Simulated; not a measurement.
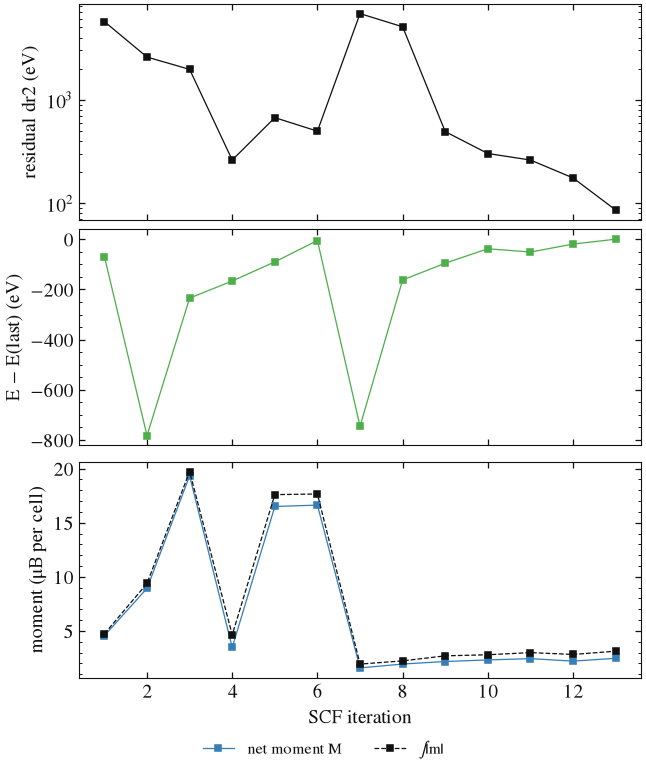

The plot shows the SCF iterations of a calculation: density residual dr2, Harris–Foulkes energy less its last value, magnetic moments. dr2 is the charge part; the magnetisation has a residual of its own.

System: YbNi₃ (R-3m, 36 atoms in the cell).
Method: DFT PBE, scalar-relativistic, plane waves, PAW; cutoff 420 eV, 4×4×4 k-mesh, Gaussian smearing of 0.05 eV, collinear spins.

Question: Did the calculation converge?

Answer: It was still iterating, at step 13, when the time limit ended it. The residual is still falling at the last step (down to 90).

Question: Read the residual at the first and at the last step drawn.

Answer: It starts near 6 × 10³ and ends near 90 eV.

Question: What happens to the magnetisation?

Answer: The net moment doesn't settle. Over the last points it still swings between 1.9 and 2.5 μB per cell.

Timing: the PBE single point behind this (36 atoms in its input) was stopped at its time limit after 2.6 min of wall time on 8 threads of Intel Xeon 6975P-C (Granite Rapids), with a peak memory of 11 GiB. The host was shared, so the time is rough. The program was a development build.
